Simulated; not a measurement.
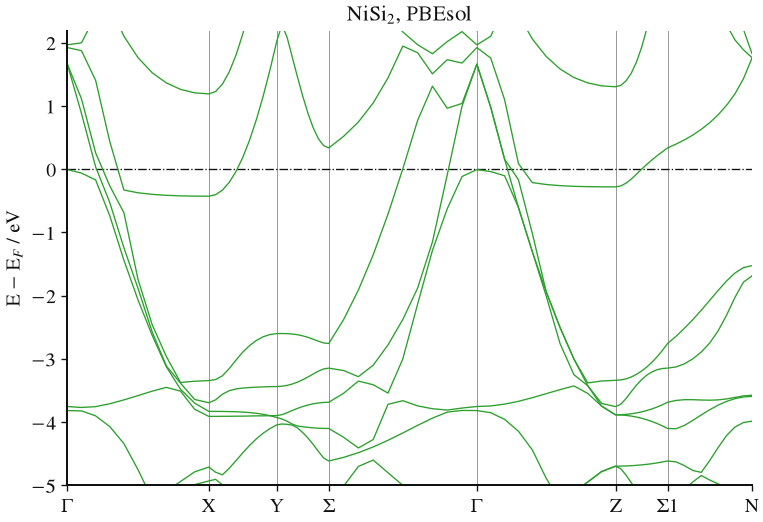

Band structure. Energies are counted from the Fermi level. The path runs straight from each named point to the next.

Structure: NiSi2, space group I4/mmm (No. 139), 3 atoms in the primitive cell, strain xy of −0.02; a = 3.746 Å, c = 5.406 Å (tetragonal axes).

Computed with an electronic-structure code: PBEsol, all-electron LAPW, collinear spin, ferromagnetic start that ends with little or no moment, no spin-orbit coupling, 9×9×9 k mesh, Fermi-Dirac smearing of 0.05 eV.

> Does this material conduct, going by its bands?

A metal: bands cross the Fermi level along this path.

> Which levels at Σ lie nearest to the Fermi level?

At Σ the nearest levels lie 2.76 eV below and 0.33 eV above the Fermi level.

> On which lines of the path do bands cross the Fermi level?

Bands cross the Fermi level on Γ–X, X–Y, Σ–Γ, Γ–Z and Z–Σ1, and not on Y–Σ and Σ1–N.

The cell is at 6 GPa in this functional. Bands are joined in order of energy, so crossings between the computed points show as kinks or gaps. In reduced coordinates of the cell that was run, X is (0, 0.5, 0.5), Y is (−0.24, 0.5, 0.26), Σ is (−0.37, 0.37, 0), Z is (0.5, 0.5, 0), Σ1 is (0.37, 0.63, 0) and N is (0, 0.5, 0).

Cost: the PBEsol band structure behind this (3 atoms in its input) took 19 s on 4 threads of Arm Neoverse V1, with a peak memory of 0.62 GiB. Launch command: `dft run input.yaml --threads 4 --pin off --max-ram 12288MiB --backend cpu --events-out ev --progress --plain --runs-dir out`. The host was shared with other jobs. The program was a development build.
